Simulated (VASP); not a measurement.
# Where the states of LaBi lie

LaBi (space group Fm3̄m, No. 225); a = 6.504 Å. An LDA calculation by VASP (11 × 11 × 11 k-points). The cell was relaxed with LDA. Zero is the Fermi level.

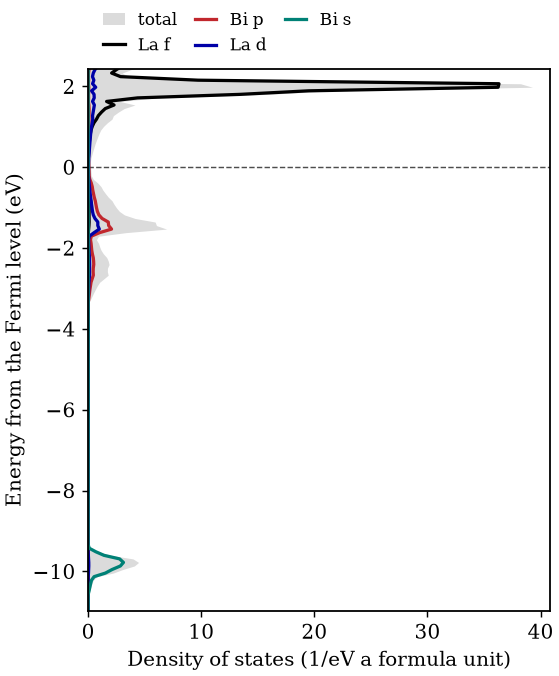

At the Fermi level there are 0.21 states per eV and formula unit. The Fermi level lies in a dip, since the 2 eV below it average 2.2. By $\gamma = \pi^2 k_B^2 N(E_F)/3$ this means an electronic heat capacity of 0.49 mJ/(mol K²) times the temperature, before electron–phonon coupling raises it. From about −3.3 eV up to zero the filled states follow one another without a break and hold 6 electrons a formula unit. Below them, between −10.5 and −9.4 eV, lie states for 2 electrons: mostly Bi s (about 70 %). The run's other 18 electrons a formula unit lie deeper. The curves by orbital and the shares of the total count only what lies inside spheres round the atoms; the rest lies between them. No spin–orbit coupling is included, which for Bi changes the states noticeably. LDA puts the empty La 4f states 2 to 3 eV too low.

Cost of the run (VASP, SCF and DOS, LDA, LaBi, 2 atoms, k-mesh 11×11×11, cutoff 400 eV): 40 s of wall time on 2 MPI ranks of Intel Xeon Platinum 8488C (Sapphire Rapids), shared host.
